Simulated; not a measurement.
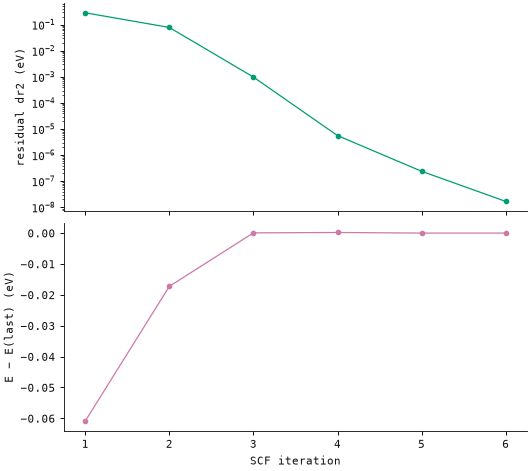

The plot shows the SCF iterations of a calculation: density residual dr2, Harris–Foulkes energy less its last value. The starting density is a sum of atomic densities corrected by a trained network.

ZrPbO$_{3}$ (5 atoms in the cell), run with an electronic-structure code.

```
crystal:
  lattice:
    - [2.9171697592, 1.6842287457, 2.4002516749]
    - [-2.9171697592, 1.6842287457, 2.4002516749]
    - [0.0, -3.3684574915, 2.4002516748]
  atoms:
    - { symbol: Zr, position: [0.5098705332, 0.5098705332, 0.5098705332] }
    - { symbol: Pb, position: [0.9683987338, 0.9683987338, 0.9683987338] }
    - { symbol: O, position: [0.5517554732, 0.5517554732, 0.0252984433] }
    - { symbol: O, position: [0.5517554732, 0.0252984433, 0.5517554732] }
    - { symbol: O, position: [0.0252984433, 0.5517554732, 0.5517554732] }
basis:
  ecutwfc: 420
kpoints:
  mp_grid: { grid: [6, 6, 6] }
hamiltonian:
  xc: pbe
scf:
  occupations: { method: fermi_dirac, width: 1.0 }
  max_iter: 80
output:
  forces: true
  eigenvalues: true
  stress: true
```

Launched with:
```bash
dft run input.yaml --threads 1 --pin off --max-ram 2560MiB --backend cpu --events-out ev --progress --plain --runs-dir out
```

Did the calculation converge?

Converged, in 6 iterations. The residual falls at every step.

What is the residual at the start and at the end?

It starts near 0.3 and ends near 2 × 10⁻⁸ eV.

Is anything amiss with this input?

The input holds a fault (a smearing of electronvolts). The SCF closed all the same, which doesn't make the results meaningful for the real system.

The run behind this (5 atoms in its input) took 7.8 s on one thread of Arm Neoverse V2, with a peak memory of 0.34 GiB. The host was shared, and the program was a development build.
